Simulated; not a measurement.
# How TaC expands on heating

TaC in the cubic space group Fm3̄m; a = 4.495 Å. Computed with RPBE phonons from the program in the quasi-harmonic approximation.

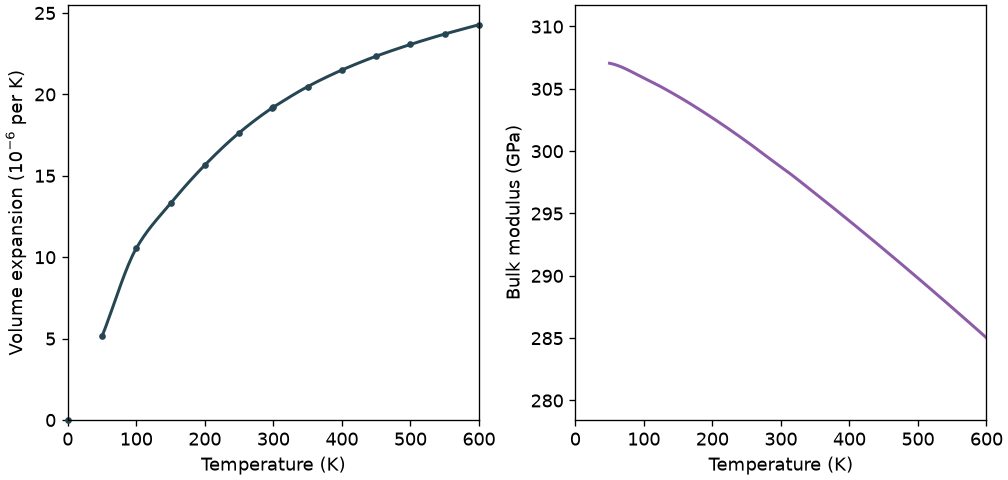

At 300 K the volume grows by 19.2 × 10⁻⁶ per kelvin, which is 6.4 × 10⁻⁶ for a length. The bulk modulus falls from 307 GPa near 0 K to 285 GPa at 600 K. The quasi-harmonic approximation behind this lets the phonons depend on the volume and on nothing else, which fails near melting.

Cost of the run (DFPT phonons and thermal expansion, RPBE, TaC, 2 atoms, k-mesh 16×16×16, cutoff 487.2 eV, q-mesh 4×4×4): 20 min of wall time on 4 threads of Arm Neoverse V2, shared host.
